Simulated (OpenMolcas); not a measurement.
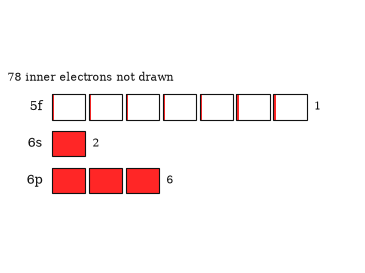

The outer shells of the leading configuration of the lowest level: a box for each of the 2l + 1 orbitals, shaded by the share of the shell that is filled, with the electron count at the right.

# Multiconfigurational calculation for Pa⁴⁺

- system: Pa⁴⁺, among 6 point charges of −0.75 e at 2.66 Å, tetragonal octahedron (D4h), axial distortion 0.96, whose field is part of the energies.
- method: state-averaged CASSCF, active space 1 electron in the shell 5f, basis ANO-RCC-VDZP, DKH2 scalar Hamiltonian, spin-orbit coupling by RASSI with atomic mean-field integrals (OpenMolcas)

## Input file
```
&GATEWAY
Coord
1

Pa 0.0 0.0 0.0
Basis=ANO-RCC-VDZP
Group=XYZ
NoMove
AngMom=0.0 0.0 0.0
AMFI
XField
3 Angstrom 0
2.660000 0.000000 0.000000 -0.750000
0.000000 2.660000 0.000000 -0.750000
0.000000 0.000000 2.553600 -0.750000
&SEWARD
&RASSCF
FileOrb=start.orb
Symmetry=2
Spin=2
nActEl=1 0 0
Inactive=21 22
Ras2=0 7
CIRoot=7 7 1
SDav=7
CIMx=300
Iter=120 100
PrWF=0.3
OrbListing=Nothing
MaxOrb=0
>>> COPY $Project.JobIph JOB001
&RASSI
NrOfJobIphs=1 7
1 2 3 4 5 6 7
IphNames
JOB001
EJob
SpinOrbit
DIPRint=1.0
SOCoupling=1000.0
Subsets=2
Property=9
'ANGMOM' 1 'ANGMOM' 2 'ANGMOM' 3 'MLTPL  1' 1 'MLTPL  1' 2 'MLTPL  1' 3
'AMFI' 1 'AMFI' 2 'AMFI' 3
SOProperty=3
'ANGMOM' 1 'ANGMOM' 2 'ANGMOM' 3
```

The file start.orb holds starting orbitals from an earlier step. A driver script formed the levels outside the program, from RASSI's spin-orbit matrix and the active-space energies, averaged over the components of each term or state.

Hardware: 1 CPU thread, shared host.

Command:
```bash
OMP_NUM_THREADS=1 MOLCAS_MEM=2252 MOLCAS_PROJECT=a pymolcas a.inp > a.log  # once for each step of the input, in one work folder
```

## The program's output (extracts)
```
--- SEWARD ---
Basis set label: PA.ANO-RCC...8S7P5D3F1G.

      Electronic valence basis set:
      ------------------
      Associated Effective Charge  91.000000 au
      Associated Actual Charge     91.000000 au
      Nuclear Model: Point charge

      Shell  nPrim  nBasis  Cartesian Spherical Contaminant
         s      27       8        X
         p      24       7        X
         d      18       5                 X
         f      14       3                 X
         g       6       1                 X
                  Relativistic Douglas-Kroll-Hess integrals:
                    - DKH order of Hamiltonian: 2
                    - DKH order of Properties : 0
                  Atomic mean-field integrals
--- RASSCF ---
Wave function specifications:
      -----------------------------

      Number of closed shell electrons          86
      Number of electrons in active shells       1
      Max number of holes in RAS1 space          0
      Max nr of electrons in RAS3 space          0
      Number of inactive orbitals               43
      Number of active orbitals                  7
      Number of secondary orbitals              34
      Spin quantum number                      0.5
      State symmetry                             2
Orbital specifications:
      -----------------------

      Symmetry species                           1   2
                                                ag  au
      Frozen orbitals                            0   0
      Inactive orbitals                         21  22
      Active orbitals                            0   7
      RAS1 orbitals                              0   0
      RAS2 orbitals                              0   7
      RAS3 orbitals                              0   0
      Secondary orbitals                        21  13
      Deleted orbitals                           0   0
      Number of basis functions                 42  42
      Number of CSFs                             7
      Number of root(s) required                 7
      Iter CI   SX   CI       RASSCF       Energy    max ROT     max BLB   max BLB  Level Ln srch  Step   QN
          iter iter root      energy       change     param      element    value   shift minimum  type update
 Nr of preliminary CI iterations:   1
      Total energies have been shifted. Add               -27000.00 au
        1   1    6    0  -178.96545505    0.00E+00  -1.64E-01*  22  32 2  2.14E-01*  0.12   0.00    SX    NO
        2   1    6    0  -179.05226828   -8.68E-02*  3.60E-02   17  30 1  6.12E-02*  0.27   0.00    SX    NO
        3   1    6    0  -179.05670770   -4.44E-03*  7.39E-03   22  32 2  1.15E-02*  0.24   0.00    SX    NO
        4   1    5    0  -179.05697697   -2.69E-04*  2.53E-03   17  30 1  3.52E-03*  0.25   0.00    SX    NO
        5   1    5    0  -179.05699502   -1.81E-05*  3.12E-04   22  32 2  7.63E-04*  0.24   0.87    QN   YES
        6   1    4    0  -179.05699633   -1.31E-06* -6.94E-05   22  32 2  1.59E-04*  0.24   1.17    QN   YES
        7   1    4    0  -179.05699639   -6.41E-08*  2.83E-05   22  26 2  5.73E-05   0.24   1.16    QN   YES
        8   1    3    0  -179.05699640   -5.21E-09   1.12E-05   22  26 2  1.63E-05   0.24   1.38    QN   YES
      Convergence after  8 iterations
        9   1    3    0  -179.05699640   -7.20E-10   1.12E-05   22  32 2 -3.67E-06   0.24   1.38    QN   YES
      Natural orbitals and occupation numbers for root  1
      sym 2:  -0.000000   1.000000   0.000000   0.000000  -0.000000   0.000000   0.000000
      Natural orbitals and occupation numbers for root  2
      sym 2:  -0.000000  -0.000000   1.000000   0.000000   0.000000   0.000000   0.000000
      Natural orbitals and occupation numbers for root  3
      sym 2:   0.000000   0.000000   0.000000   0.000000   0.000000  -0.000000   1.000000
::    RASSCF root number  1 Total energy: -27179.05966542
::    RASSCF root number  2 Total energy: -27179.05778510
::    RASSCF root number  3 Total energy: -27179.05774252
::    RASSCF root number  4 Total energy: -27179.05774252
::    RASSCF root number  5 Total energy: -27179.05566862
::    RASSCF root number  6 Total energy: -27179.05566862
::    RASSCF root number  7 Total energy: -27179.05470198
--- RASSI ---
SPIN-FREE ENERGIES:
  (Shifted by EMIN (a.u.) =     -27179.0596654162)

 SF State       Relative EMIN(au)   Rel lowest level(eV)    D:o, cm**(-1)      L_eff

     1             0.0000000000        0.0000000000              0.0000         3.0
     2             0.0018803210        0.0511661401            412.6828         3.0
     3             0.0019228962        0.0523246710            422.0269         3.0
     4             0.0019228962        0.0523246710            422.0269         3.0
     5             0.0039967935        0.1087582924            877.1948         3.0
     6             0.0039967935        0.1087582924            877.1948         3.0
     7             0.0049634322        0.1350618705           1089.3475         3.0
     Dipole printing threshold changed to   1.00000000E+00
Eigenvalues of complex Hamiltonian:
   -----------------------------------
  (Shifted by EMIN (a.u.) =     -27179.0596654162)

 SO State       Relative EMIN(au)   Rel lowest level(eV)    D:o, cm**(-1)     J-value

     1            -0.0155030710        0.0000000000              0.0000         1.9
     2            -0.0155030710        0.0000000000              0.0000         1.9
     3            -0.0138152425        0.0459281534            370.4355         1.5
     4            -0.0138152425        0.0459281534            370.4355         1.5
     5            -0.0127639194        0.0745361132            601.1743         2.5
     6            -0.0127639194        0.0745361132            601.1743         2.5
     7             0.0133027989        0.7838476535           6322.1577         2.7
     8             0.0133027989        0.7838476535           6322.1577         2.7
     9             0.0149633833        0.8290344577           6686.6138         1.8
    10             0.0149633833        0.8290344577           6686.6138         1.8
    11             0.0154827835        0.8431680563           6800.6090         3.1
    12             0.0154827835        0.8431680563           6800.6090         3.1
    13             0.0170163999        0.8848998834           7137.1989         3.3
    14             0.0170163999        0.8848998834           7137.1989         3.3
Weights of the five most important spin-orbit-free states for each spin-orbit state.

 SO State  Total energy (au)           Spin-free states, spin, and weights
 -------------------------------------------------------------------------------------------------------
    1        -0.015503       1 0.5  0.4550    4 0.5  0.2037    3 0.5  0.2037    2 0.5  0.1322    5 0.5  0.0027
    2        -0.015503       1 0.5  0.4550    4 0.5  0.2037    3 0.5  0.2037    2 0.5  0.1322    5 0.5  0.0027
    3        -0.013815       2 0.5  0.3085    5 0.5  0.2238    6 0.5  0.2238    3 0.5  0.1181    4 0.5  0.1181
    4        -0.013815       2 0.5  0.3085    5 0.5  0.2238    6 0.5  0.2238    3 0.5  0.1181    4 0.5  0.1181
    5        -0.012764       7 0.5  0.3996    6 0.5  0.1824    5 0.5  0.1824    4 0.5  0.1178    3 0.5  0.1178
    6        -0.012764       7 0.5  0.3996    6 0.5  0.1824    5 0.5  0.1824    4 0.5  0.1178    3 0.5  0.1178
    7         0.013303       1 0.5  0.5318    2 0.5  0.2145    3 0.5  0.1242    4 0.5  0.1242    6 0.5  0.0027
    8         0.013303       1 0.5  0.5318    2 0.5  0.2145    3 0.5  0.1242    4 0.5  0.1242    6 0.5  0.0027
    9         0.014963       4 0.5  0.3776    3 0.5  0.3776    6 0.5  0.0849    5 0.5  0.0849    7 0.5  0.0750
   10         0.014963       4 0.5  0.3776    3 0.5  0.3776    6 0.5  0.0849    5 0.5  0.0849    7 0.5  0.0750
   11         0.015483       2 0.5  0.3448    5 0.5  0.2708    6 0.5  0.2708    3 0.5  0.0540    4 0.5  0.0540
   12         0.015483       2 0.5  0.3448    5 0.5  0.2708    6 0.5  0.2708    3 0.5  0.0540    4 0.5  0.0540
```

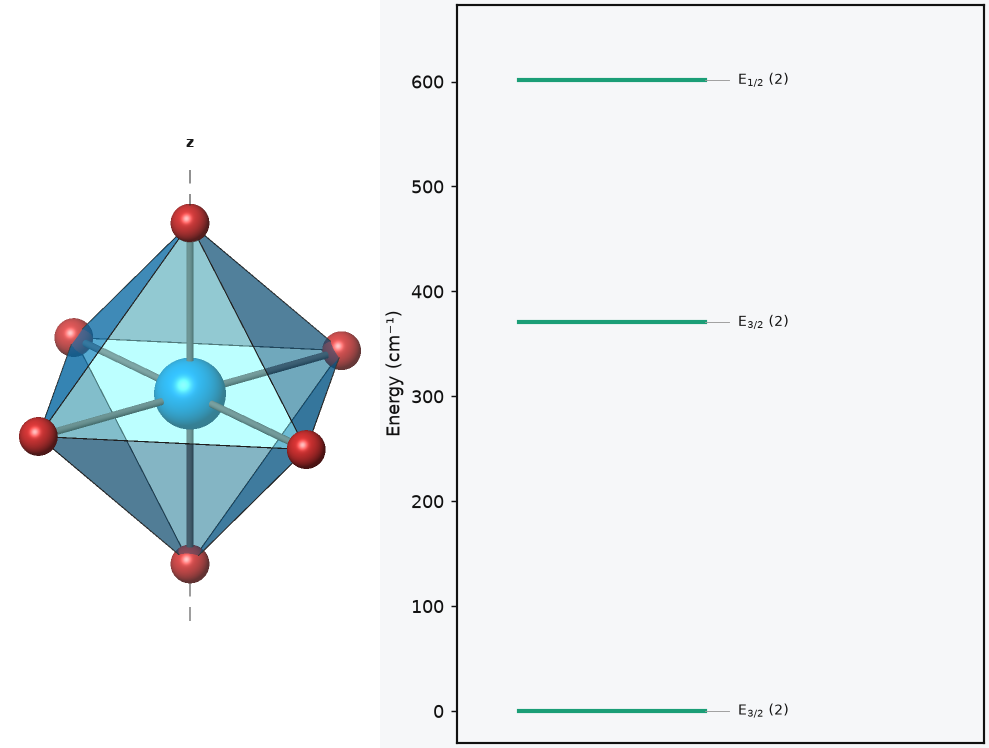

Pa⁴⁺ (5f) among 6 point charges of −0.75 e at 2.66 Å, arranged as: tetragonal octahedron (D4h), axial distortion 0.96, with its levels. Labels give the representation in O, Td, D4 or D3 as the site allows (double group for half-integer spin) where it could be assigned and, in brackets, the degeneracy; spin-free states, where drawn, share the zero of the spin-orbit levels. The ground level is E₃/₂, a Kramers doublet, 100 % from states of spin multiplicity 2, effective J = 2.50, with |mJ| = 3/2 the largest share (73 %). Its principal g values are 0.69, 1.65 and 1.65, easy-plane. The next level lies at 370 cm⁻¹ (E₃/₂). The lowest J multiplet spreads over 601 cm⁻¹.

## Key numbers

| quantity | value |
| --- | --- |
| outcome | converged |
| energy of the lowest spin-free term | −27179.05967 hartree |
| energy of the lowest spin-orbit level | −27179.07517 hartree |
| largest spread among components of a term | 0.0 cm⁻¹ |
| wall time | 2 s |

## Notes

Caveats: point charges have no covalency.
